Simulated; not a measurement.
Band-structure calculation, with input and output: Sn

System: Sn (2 atoms in the cell).
Method: DFT, LDA, all-electron LAPW, scalar-relativistic, no spin polarisation.

The structure derives from an entry of the Crystallography Open Database. It belongs to a series of runs on one base structure; here: zz strain of -2 %.

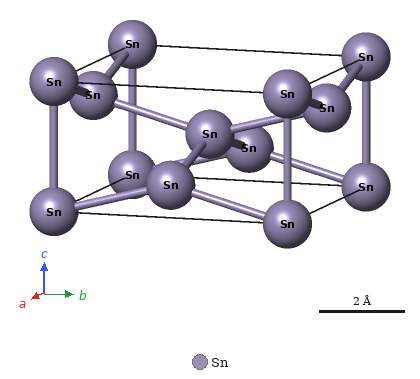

*The input geometry (ball-and-stick view of the cell 2 times as large as that of the calculation, set on its symmetry axes, seen slightly off an axis).*

Near neighbours in the crystal (not all of them lie inside the picture): Sn has 6 Sn at 3.02 to 3.12 Å.

### Input
```yaml
crystal:
  lattice:
    - [-2.91585, 2.91585, 1.558837]
    - [2.91585, -2.91585, 1.558837]
    - [2.91585, 2.91585, -1.558837]
  atoms:
    - { symbol: Sn, position: [0.0, 0.0, 0.0] }
    - { symbol: Sn, position: [0.75, 0.25, 0.5] }
kpoints:
  mp_grid: { grid: [15, 15, 10] }
  band_path:
    path:
      - [0.0, 0.0, 0.0]
      - [0.0, 0.0, 0.5]
      - [-0.5, 0.5, 0.5]
      - [0.0, 0.0, 0.0]
      - [0.3214514525, 0.3214514525, -0.3214514525]
      - [-0.3214514525, 0.6785485475, 0.3214514525]
      - [-0.5, 0.5, 0.5]
      - [0.0, 0.0, 0.5]
      - [0.25, 0.25, 0.25]
    npoints: 5
scf:
  occupations: { method: fermi_dirac, width: 0.05 }
hamiltonian:
  xc: lda
  pseudopotentials: { kind: all_electron, lapw: { basis_error: 0.00025 } }
output:
  forces: true
  stress: true
  eigenvalues: true
```

Hardware: 1 thread of Intel Xeon (Sapphire Rapids), 64 GiB of memory available, shared host.

Launched with:
```bash
dft run input.yaml --threads 1 --pin off --max-ram 3072MiB --backend cpu --events-out ev --progress --plain --runs-dir out
```

### What the program printed
```
Warning: crystal.symmetry: narrowed to the stabiliser of the k-point mesh — unitary ops 16 → 4; excluded 12 operations that carry a point of the 15×15×10 mesh (shift [0, 0, 0]) off the mesh (the run samples exactly the mesh kpoints.mp_grid names, as under crystal.symmetry.detect: false, and its converged state has the mesh's symmetry, not the crystal's; ε∞, the Born charges and the force constants of a linear response (`dielectric:` by the response, `phonons.method: dfpt`) are averaged over those of the crystal's operations that the state keeps within a tolerance, where `mesh_tensors`, `unaveraged_element` or `gamma_mean_max_change_ev_ang2` stands beside them; a row that `dielectric.field_direction` solves alone is averaged likewise, with nothing beside; a Γ-centred mesh of equal divisions is mapped onto itself by every operation and keeps the whole group, as does a half-shifted one under kpoints.further_shifts: images)
LAPW: plane waves up to 8.061 Å⁻¹, error target 2.5e-4 eV per atom; small_component_spin mean_spin; Sn in spheres of 1.509 Å, 22 of its electrons in bands, Dirac shells [] (how accurate: hamiltonian.pseudopotentials.lapw.basis_error, Limitations)
Engine: dft, x86_64-unknown-linux-gnu
Pseudopotentials: kind: all_electron
Pseudopotential: Sn, LAPW, valence charge 22, lapw/all_electron/scalar/gaussian/Sn, Koelling and Harmon's equation, gaussian nucleus
Functional definition: SPW92
  exchange = slater_x
  correlation = pw_c
Crystal: 2 atoms, lattice volume = 53.014 Å³
Basis set: ecut = 247.56630642405065 eV, 451 PW (Γ), FFT grids on a1+a2, a2, a3, exchange–correlation at level 2
Bands: 27, of which v1, the nominal top of the filled ones, is band 22 counted from 1 (21 counted from 0)
Symmetry: 4 space group operations
k-points: 608 of 2250
Non-local potential: Sn, projectors of the file, none
Initial density: superposition of atomic densities (chi_scale 0.1, normalization cell)
Initial wavefunctions: plane waves of lowest kinetic energy (no species holds an atomic orbital)
Functional: x = slater, c = lda
iter 1 solved again at ethr=7.93e-5 eV; its pass at ethr=1.00e-1 eV (dr2=3.49e-2 eV) is discarded
SCF iter   1: F=—  HF=-335889.887616 eV  |F-HF|=—  |Δ(HF+E_count)|=         —  Δρ=9.78e-3  dr2=3.50e-2  ethr=7.93e-5  ⟨swp⟩=3.0  Hψ=113016  notcnv=0
preconditioner: auto → Kerker (q_TF=auto, 2.645 Å⁻¹)  [metal: Δε(μ)=0.008 eV  Ē_g=20.826 eV  σ=0.050 eV  W_gap=0.04  n_scr=16 (ndim 8)  ℏωp=27.0 eV  f_vac=0.000  D(μ)=0.84/eV (n_scr^D=4)]
SCF iter   2: F=—  HF=-335889.855381 eV  |F-HF|=—  |Δ(HF+E_count)|=   3.22e-2  Δρ=6.45e-3  dr2=1.83e-2  ethr=7.93e-5  ⟨swp⟩=2.0  Hψ=48946  notcnv=0  defer=1
SCF iter   3: F=—  HF=-335889.852714 eV  |F-HF|=—  |Δ(HF+E_count)|=   2.67e-3  Δρ=3.59e-3  dr2=6.43e-3  ethr=4.15e-5  ⟨swp⟩=2.0  Hψ=48287  notcnv=0
SCF iter   4: F=—  HF=-335889.852341 eV  |F-HF|=—  |Δ(HF+E_count)|=   3.73e-4  Δρ=1.21e-3  dr2=9.69e-4  ethr=1.46e-5  ⟨swp⟩=2.0  Hψ=48288  notcnv=0
iter 5 solved again at ethr=8.84e-8 eV; its pass at ethr=2.20e-6 eV (dr2=3.89e-5 eV) is discarded
SCF iter   5: F=—  HF=-335889.852132 eV  |F-HF|=—  |Δ(HF+E_count)|=   2.09e-4  Δρ=2.20e-4  dr2=3.89e-5  ethr=8.84e-8  ⟨swp⟩=2.0  Hψ=81857  notcnv=0
SCF iter   6: F=—  HF=-335889.852129 eV  |F-HF|=—  |Δ(HF+E_count)|=   2.71e-6  Δρ=8.91e-5  dr2=6.33e-6  ethr=8.83e-8  ⟨swp⟩=2.0  Hψ=48269  notcnv=0
SCF iter   7: F=—  HF=-335889.852130 eV  |F-HF|=—  |Δ(HF+E_count)|=   5.53e-7  Δρ=2.17e-5  dr2=3.54e-7  ethr=1.44e-8  ⟨swp⟩=2.0  Hψ=48269  notcnv=0
SCF iter   8: F=-335889.852130 eV  HF=-335889.852130 eV  |F-HF|=1.98e-9  |Δ(HF+E_count)|=   1.08e-7  Δρ=5.28e-6  dr2=1.03e-8  ethr=8.05e-10  ⟨swp⟩=2.0  Hψ=48269  notcnv=0
SCF 1 converged in 8 iterations: F = -335889.852130 eV  dr2 = 1.03e-8
```

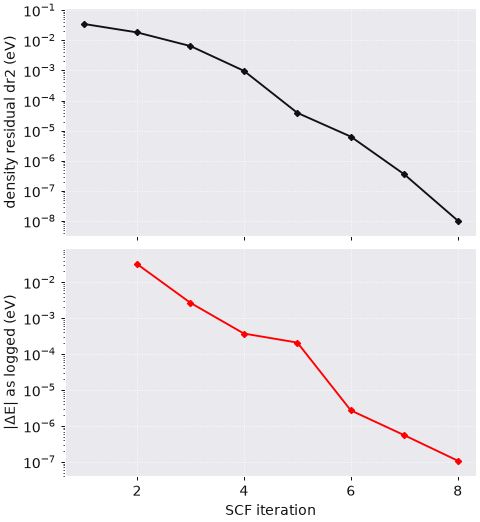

*Convergence of the self-consistent field: density residual dr2 and size of the energy change against the SCF iteration.*

The residual falls at every step.

```
NSCF: frozen V_eff on 41 k-points
SCF converged after 8 iterations
Free energy (F): -335889.852130 eV
Harris-Foulkes:  -335889.852130 eV  (|F-HF|=1.98e-9)
Internal energy: -335889.845136 eV  (E = F + TS)
E sigma→0 (E₀):  -335889.848633 eV
Entropy (-TS):   -0.006994 eV (-3.497 meV/atom)
Fermi energy:    13.764169 eV
--- Per-component energies (eV) ---
  E_band       = -1391.074214
  E_kinetic    = 353168.496271
  E_xc         = -8703.093196
  E_electrostatic = -680355.248211  (all electrons and nuclei)
  E_smearing   = -0.006994  (= −TS)
  E_closure    = 0.000000  (closes the sum)
  E_atoms      = -335880.893080  (free atoms, spherical and without spin; not in F)
  Σ components = -335889.852130   (vs F -335889.852130, Δ=0.00e0)
  Basis errors (estimates in eV, not in F): energy 8.1e-5 per atom: plane waves 7.1e-5 (3.9e-5 summed), levels above the bands 1.4e-60, relativity 1.8e-9, radial functions 9.4e-6, core shells 4.0e-9; eigenvalues (radial functions only) 6.6e-7; not estimated: angular momenta, meshes, grids; target (lapw.basis_error) 2.5e-4; muffin-tin radii Sn 1.509 Å
--- Forces (eV/Å), atoms counted from 1 ---
  atom   1  Sn     0.00091557    -0.00091557     0.00000000
  atom   2  Sn    -0.00091557     0.00091557     0.00000000
  max |Σ_I F_I| component: 0.00e0 eV/Å
--- Stress (GPa, compression-positive) ---
       -0.622552      -0.268145       0.068599
       -0.268145      -0.622552       0.068599
        0.068599       0.068599      -0.812464
  P = ⅓ Tr σ = -0.6859 GPa (-6.859 kbar)
--- Band table (eV; the first three rows and the last of 608) ---
  k-point 0: bands = ["-115.1570", "-115.1561", "-71.0818", "-71.0815", "-71.0743", "-71.0739", "-71.0664", "-71.0659", "-7.7850", "-7.7150", "-7.6585", "-7.6514", "-7.4688", "-7.4685", "-7.4588", "-7.4585", "-7.3762", "-7.2630", "2.4268", "9.8764", "11.6694", "11.6695", "16.7595", "19.8822", "19.8825", "20.9874", "21.0809"]
  k-point 1: bands = ["-115.1570", "-115.1561", "-71.0818", "-71.0816", "-71.0741", "-71.0736", "-71.0666", "-71.0661", "-7.7760", "-7.7161", "-7.6631", "-7.6439", "-7.4729", "-7.4646", "-7.4566", "-7.4559", "-7.3814", "-7.2721", "2.5172", "9.1741", "11.7783", "12.2044", "17.1737", "19.1438", "19.3801", "20.9539", "21.0224"]
  k-point 2: bands = ["-115.1569", "-115.1562", "-71.0818", "-71.0816", "-71.0735", "-71.0730", "-71.0671", "-71.0666", "-7.7497", "-7.7184", "-7.6750", "-7.6227", "-7.4864", "-7.4550", "-7.4527", "-7.4473", "-7.3961", "-7.2968", "2.7884", "7.9690", "12.1023", "12.9767", "17.8639", "18.3321", "18.3464", "20.6697", "20.7901"]
  k-point 607: bands = ["-115.1566", "-115.1566", "-71.0817", "-71.0817", "-71.0747", "-71.0747", "-71.0656", "-71.0656", "-7.7242", "-7.7242", "-7.5131", "-7.5131", "-7.4919", "-7.4919", "-7.4637", "-7.4637", "-7.4536", "-7.4536", "5.9739", "5.9739", "8.8986", "8.8986", "19.2330", "19.2330", "22.9172", "22.9172", "26.2624"]
```

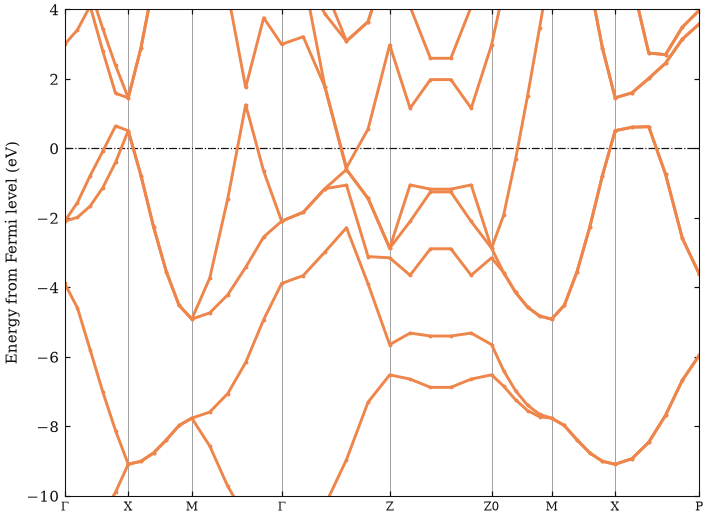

*Band structure along Γ–X–M–Γ–Z–Z0–M–X–P, with energies from the Fermi level.*

Bands cross the Fermi level: a metal at this level of theory.

### Key numbers

```csv
quantity,value
outcome,converged
space group (tolerance 0.01 Å),I4₁/amd (141)
electrons in bands (core shells apart),44
free energy,−335889.8521 eV
Fermi energy,13.764 eV
pressure,−0.69 GPa
electronic character,metal
largest force (length of the vector),0.001 eV/Å
wall time,2.1 min
peak memory,1.8 GiB
```

The program warns: the k-point mesh lowers the symmetry that the run can use.
